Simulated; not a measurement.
Run report: MgO2, single-point calculation

- system: MgO2 (9 atoms in the cell)
- method: DFT r2SCAN, scalar-relativistic, plane waves, PAW, no spin polarisation

The structure derives from a Materials Project entry. It belongs to a series of runs on one base structure; here: the crystal above the cut slid by 0.5833 of the vector 1 a1 + 1 a2 (5.559 Å). Figures and captions count atoms from 1; the log counts them from 0 in places.

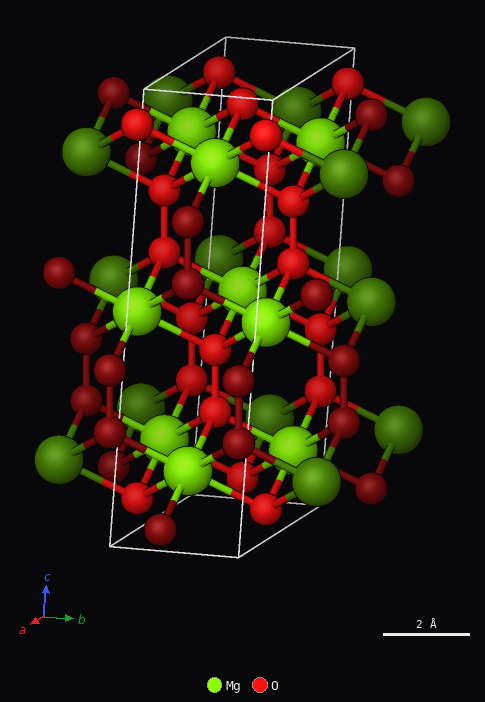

The input geometry (ball-and-stick view of the cell 2 times as large as that of the calculation, set on its symmetry axes, seen slightly off an axis; neighbours outside the cell are drawn fainter). An atom can appear more than once, as a periodic image.

**The input**
```yaml
crystal:
  lattice:
    - [-1.604761016, -2.7795276138, 0.0]
    - [1.604761016, -2.7795276138, 0.0]
    - [0.0, -3.2425969142, 10.4819366247]
  atoms:
    - { symbol: Mg, position: [-0.48606389, -0.48606389, 0.8333] }
    - { symbol: Mg, position: [0.23613611, 0.23613611, 0.1666333333] }
    - { symbol: Mg, position: [0.37503611, 0.37503611, 0.4999666667] }
    - { symbol: O, position: [0.8471252362, 0.8471252362, 0.262086] }
    - { symbol: O, position: [-0.0139747638, -0.0139747638, 0.5954193333] }
    - { symbol: O, position: [0.1249252362, 0.1249252362, 0.9287526667] }
    - { symbol: O, position: [0.7640469838, 0.7640469838, 0.404514] }
    - { symbol: O, position: [-0.0970530162, -0.0970530162, 0.7378473333] }
    - { symbol: O, position: [0.6251469838, 0.6251469838, 0.0711806667] }
basis:
  ecutwfc: 500
kpoints:
  mp_grid: { grid: [8, 8, 2] }
hamiltonian:
  xc: r2scan
scf:
  occupations: { method: gaussian, width: 0.05 }
output:
  forces: true
  stress: true
  eigenvalues: true
  write_density: true
  write_potential: true
  elf: true
  volumetric_format: npy
```

Run on 2 threads of Oxide Virtual Turin-like (Zen 5), 32 GiB of memory available, shared host.

Launched with:
```bash
dft run input.yaml --threads 2 --pin off --max-ram 5120MiB --backend cpu --events-out ev --progress --plain --runs-dir out
```

**Log**
```
Engine: dft, x86_64-unknown-linux-gnu
Pseudopotentials: kind: paw
Pseudopotential: Mg, paw, valence charge 10, recommended cutoff 500 eV (meta_gga), Mg.paw
Pseudopotential: O, paw, valence charge 6, recommended cutoff 500 eV (meta_gga), O.paw
Functional definition: r2SCAN
  parameter k0 = 0.174
  parameter k1 = 0.065
  parameter a1 = 4.9479
  exchange = r2scan_x(k0 = k0, k1 = k1, a1 = a1)
  correlation = r2scan_c
Crystal: 9 atoms, lattice volume = 93.509 Å³
Basis set: ecut = 500 eV, 2363 PW (Γ), exchange–correlation on 96×96×324 points (64 copies of the dense FFT grid, shifted against one another)
Bands: 42, of which v1, the nominal top of the filled ones, is band 33 counted from 1 (32 counted from 0)
Symmetry: 4 space group operations
Space group: C2/m (ITA 12), of the structure as read, at distance tolerance 4.5e-5 Å
k-points: 42 of 128
Non-local potential: Mg, projectors of the file, l = 0: 3, l = 1: 2, l = 2: 1
Non-local potential: O, projectors of the file, l = 0: 2, l = 1: 2, l = 2: 1
PAW form: soft (Blöchl's): semilocal exchange-correlation on the pseudo side does not see the compensation charge
PAW frozen core: Mg, regenerated for the run's functional (the file was generated under x = pbe(κ = 0.804, μ = 0.2195149727645171), c = pbe(β = 0.06672455060314922))
PAW frozen core: O, regenerated for the run's functional (the file was generated under x = pbe(κ = 0.804, μ = 0.2195149727645171), c = pbe(β = 0.06672455060314922))
PAW one-centre angular grid: Mg, 302 points (default); XC on 224 Gauss nodes
PAW one-centre angular grid: O, 302 points (default); XC on 160 Gauss nodes
Initial density: superposition of atomic densities (neutral atoms: chi_scale 0, normalization atom), corrected by the library's trained network
Initial wavefunctions: pseudopotential atomic-orbital guess
Functional: x = r2scan, c = r2scan; τ floored in thin density (d = 2e-4 eV/Å³)
SCF iter   1: F=—  HF=-9188.010086 eV  |F-HF|=—  |Δ(HF+E_count)|=         —  Δρ=1.75e-2  dr2=8.41e-2  dr2_τ=3.02e-1  ethr=1.77e-3  ⟨swp⟩=6.0  Hψ=6939  notcnv=0  defer=18
preconditioner: auto → LDOS  [metal: Δε(μ)=0.010 eV  Ē_g=15.596 eV  σ=0.050 eV  W_gap=0.12  n_scr=32 (ndim 8)  ℏωp=24.9 eV  f_vac=0.032  D(μ)=5.40/eV (n_scr^D=58)  β→1.0]
SCF iter   2: F=—  HF=-9188.214266 eV  |F-HF|=—  |Δ(HF+E_count)|=   2.04e-1  Δρ=7.83e-3  dr2=2.52e-2  dr2_τ=1.04e-3  ethr=1.27e-4  ⟨swp⟩=2.7  Hψ=3760  notcnv=0  defer=144
SCF iter   3: F=—  HF=-9188.207727 eV  |F-HF|=—  |Δ(HF+E_count)|=   6.54e-3  Δρ=1.58e-3  dr2=3.84e-3  dr2_τ=6.12e-5  ethr=3.83e-5  ⟨swp⟩=2.0  Hψ=3067  notcnv=0  defer=144
SCF iter   4: F=—  HF=-9188.207455 eV  |F-HF|=—  |Δ(HF+E_count)|=   2.71e-4  Δρ=7.27e-4  dr2=9.94e-4  dr2_τ=2.17e-5  ethr=5.82e-6  ⟨swp⟩=1.0  Hψ=1620  notcnv=0  defer=144
SCF iter   5: F=—  HF=-9188.207391 eV  |F-HF|=—  |Δ(HF+E_count)|=   6.39e-5  Δρ=3.02e-4  dr2=1.27e-4  dr2_τ=6.88e-6  ethr=1.51e-6  ⟨swp⟩=2.3  Hψ=2688  notcnv=0  defer=144
SCF iter   6: F=—  HF=-9188.207369 eV  |F-HF|=—  |Δ(HF+E_count)|=   2.20e-5  Δρ=7.42e-5  dr2=6.63e-6  dr2_τ=2.33e-7  ethr=1.92e-7  ⟨swp⟩=2.3  Hψ=2937  notcnv=0  defer=144
SCF iter   7: F=—  HF=-9188.207369 eV  |F-HF|=—  |Δ(HF+E_count)|=   7.03e-8  Δρ=3.54e-5  dr2=1.01e-6  dr2_τ=5.46e-8  ethr=1.00e-8  ⟨swp⟩=1.1  Hψ=1691  notcnv=0  defer=144
SCF iter   8: F=—  HF=-9188.207369 eV  |F-HF|=—  |Δ(HF+E_count)|=   3.54e-8  Δρ=2.03e-5  dr2=3.44e-7  dr2_τ=2.13e-8  ethr=1.52e-9  ⟨swp⟩=2.0  Hψ=2246  notcnv=0  defer=144
SCF iter   9: F=-9188.207369 eV  HF=-9188.207369 eV  |F-HF|=2.73e-8  |Δ(HF+E_count)|=   1.53e-8  Δρ=9.41e-6  dr2=6.81e-8  dr2_τ=4.10e-9  ethr=1.52e-10  ⟨swp⟩=12.7  Hψ=12653  notcnv=0
SCF 1 converged in 9 iterations: F = -9188.207369 eV  dr2 = 6.81e-8
  greatest PAW one-centre occupation: 1.000 electrons in one spin orbital (limit 2), on the Mg atom at site 1 (counted from 0), in its partial waves of l = 0
SCF converged after 9 iterations
Free energy (F): -9188.207369 eV
Harris-Foulkes:  -9188.207369 eV  (|F-HF|=2.73e-8)
Internal energy: -9188.199190 eV  (E = F + TS)
E sigma→0 (E₀):  -9188.203279 eV
Entropy (-TS):   -0.008180 eV (-0.909 meV/atom)
Fermi energy:    5.782840 eV
--- Per-component energies (eV) ---
  E_band       = -1137.975683
  E_kinetic    = 1276.598414
  E_local      = -6345.055308  (includes V_loc(G=0)·N_el)
  E_nonlocal   = 573.013679
  E_hartree    = 2202.308412
  E_xc         = -519.657507
  E_vxc        = -751.507439  (∫ρ·V_xc dr)
  E_paw        = -1844.475999  (= ΣΔE_a)
  E_vpaw       = -345.621985  (= ΣTr[D̂ρ^β])
  E_aug_tail   = 0.006017  (compensation charges beyond the density's cutoff)
  E_vtau       = 49.971441  (kinetic-family band-sum trace: ∫τ·v_τ [+ j·A + Jᵃ·Aᵃ] dr)
  E_ewald      = -4530.666627
  E_core_change = -0.270270  (= ΣΔE_core)
  E_smearing   = -0.008180  (= −TS)
  E_closure    = -0.000000  (closes the sum)
  Σ components = -9188.207369   (vs F -9188.207369, Δ=0.00e0)
--- Forces (eV/Å), atoms counted from 1 ---
  atom   1  Mg     0.00000000     0.17153443     1.10820070
  atom   2  Mg    -0.00000000    -0.17153443    -1.10820070
  atom   3  Mg     0.00000000     0.00000000    -0.00000000
  atom   4  O     -0.00000000    -0.00431697     0.68490353
  atom   5  O      0.00000000    -0.00721452     0.30195781
  atom   6  O      0.00000000    -0.69924824    -1.30066660
  atom   7  O     -0.00000000     0.00721452    -0.30195781
  atom   8  O      0.00000000     0.00431697    -0.68490353
  atom   9  O     -0.00000000     0.69924824     1.30066660
  max |Σ_I F_I| component: 4.67e-24 eV/Å
--- Stress (GPa, compression-positive) ---
       -4.514287      -0.000000      -0.000000
       -0.000000      -3.698263       0.813096
       -0.000000       0.813115      -6.457906
  P = ⅓ Tr σ = -4.8902 GPa (-48.902 kbar)
--- Band table (eV; the first three rows and the last of 42) ---
  k-point 0: bands = ["-70.8420", "-70.0367", "-70.0366", "-35.9683", "-35.9350", "-35.9348", "-35.1674", "-35.1648", "-35.1350", "-35.1349", "-35.1206", "-35.1205", "-16.7667", "-16.4989", "-12.8030", "-11.1686", "-11.1193", "-10.1037", "-1.5596", "-0.2154", "1.5298", "1.5301", "1.8071", "1.8137", "3.2010", "3.7549", "4.5854", "4.6354", "4.8601", "5.0821", "5.1826", "5.1891", "5.3174", "5.8547", "8.9507", "10.3621", "11.0067", "11.5218", "14.3871", "16.2174", "16.4004", "18.1408"]
  k-point 1: bands = ["-70.8420", "-70.0367", "-70.0366", "-35.9683", "-35.9350", "-35.9348", "-35.1674", "-35.1648", "-35.1350", "-35.1349", "-35.1206", "-35.1205", "-16.7639", "-16.5028", "-12.7644", "-11.5503", "-10.5186", "-10.3634", "-1.5206", "-0.2730", "1.5308", "1.5357", "1.8044", "1.8061", "3.2874", "3.7864", "4.4965", "4.7118", "4.8058", "4.9765", "5.1476", "5.2336", "5.3723", "5.8235", "9.1609", "10.0283", "11.2412", "11.5525", "14.1516", "15.9523", "17.1382", "17.7174"]
  k-point 2: bands = ["-70.8417", "-70.0364", "-70.0363", "-35.9674", "-35.9398", "-35.9359", "-35.1665", "-35.1640", "-35.1391", "-35.1389", "-35.1223", "-35.1223", "-16.7109", "-16.4649", "-12.6864", "-11.1898", "-11.0039", "-10.1456", "-1.5095", "-0.2689", "1.1810", "1.4520", "1.4588", "1.7524", "3.0730", "3.4168", "4.3681", "4.4877", "4.7324", "4.9123", "5.0375", "5.2402", "5.6569", "5.6846", "9.1912", "10.4454", "11.5874", "11.9590", "14.7516", "16.4695", "16.7481", "18.4347"]
  k-point 41: bands = ["-70.8401", "-70.0347", "-70.0346", "-35.9678", "-35.9617", "-35.9421", "-35.1667", "-35.1662", "-35.1474", "-35.1463", "-35.1421", "-35.1419", "-16.3435", "-16.2910", "-12.1408", "-10.7910", "-10.5675", "-10.4265", "-1.1336", "-0.9848", "-0.1867", "-0.0483", "1.0855", "1.4206", "1.9822", "2.5230", "3.2860", "3.6158", "3.9636", "4.3090", "4.6907", "5.0392", "5.6510", "5.6897", "9.9196", "10.2937", "14.4109", "14.8081", "16.6428", "17.0612", "17.6298", "18.4334"]
```

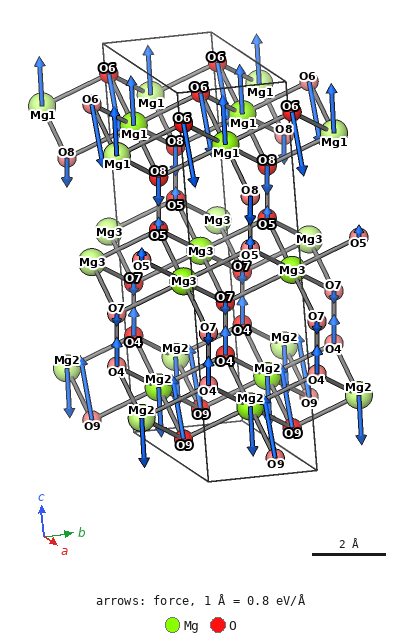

Forces on the atoms as blue arrows (ball-and-stick view of the cell 2 times as large as that of the calculation, set on its symmetry axes, seen slightly off an axis; neighbours outside the cell are drawn fainter; atoms are numbered from 1 in the order of the input). The largest act on O6, O9 (1.48 eV/Å); Mg1, Mg2 (1.12 eV/Å); O4, O8 (0.68 eV/Å). The geometry is not a stationary point of this energy.

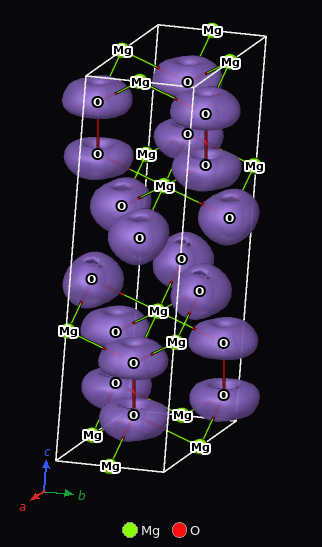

Isosurface of the ELF at 0.75 (purple), seen slightly off an axis. Only the valence region is drawn (cores and ρ < 0.01 e/Å³ removed). Sticks mark near contacts. The outline is the cell set on symmetry axes. Values along the shortest contacts: O–O (1.49 Å): the ELF peaks at about 0.70 between the atoms. Mg–O (2.11 Å): the ELF is about 0.35 at the midpoint (a polar contact without a shared pair, in a metal). Core electrons are frozen (PAW), so the fields are smoothed inside the atomic spheres.

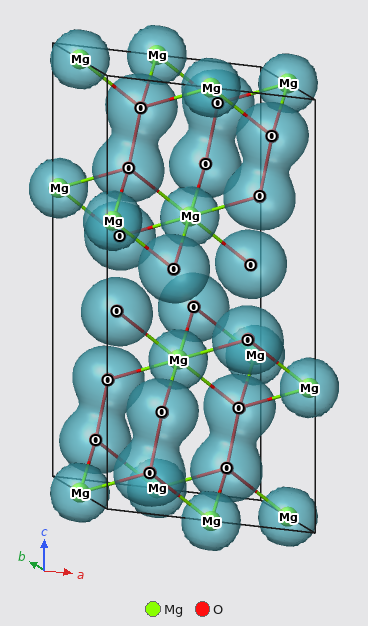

Isosurface of the valence charge density (pseudo) at 0.6 e/Å³ (cyan), seen slightly off an axis. Sticks mark near contacts. The outline is the cell set on symmetry axes. At this value the density breaks into separate islands; it holds about 80 % of the electrons treated as valence (semicore included). It is pinched off along the Mg–O (2.11 Å) contacts. On the grid the lowest density along these lines, outside the cores, is 1.7 e/Å³ (O–O, 1.49 Å) and 0.26 e/Å³ (Mg–O, 2.11 Å).

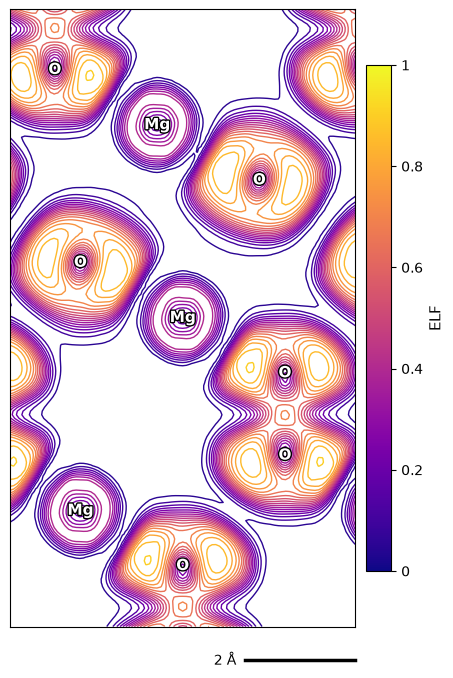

ELF on the (010) plane of the conventional cell. The section cuts through Mg and O sites. O–O (1.49 Å): the ELF peaks at about 0.70 between the atoms. Mg–O (2.11 Å): the ELF is about 0.40 at the midpoint; a polar contact without a shared pair, in a metal.

**Summary**

| quantity | value |
| --- | --- |
| outcome | converged |
| space group (tolerance 0.01 Å) | C2/m (12) |
| electrons treated | 66 |
| free energy | −9188.2074 eV |
| Fermi energy | 5.783 eV |
| gap on the k-point mesh | none (metallic) |
| pressure | −4.89 GPa |
| largest force (length of the vector) | 1.477 eV/Å |
| wall time | 7.2 s (CPU time 14 s) |
| peak memory | 0.68 GiB |
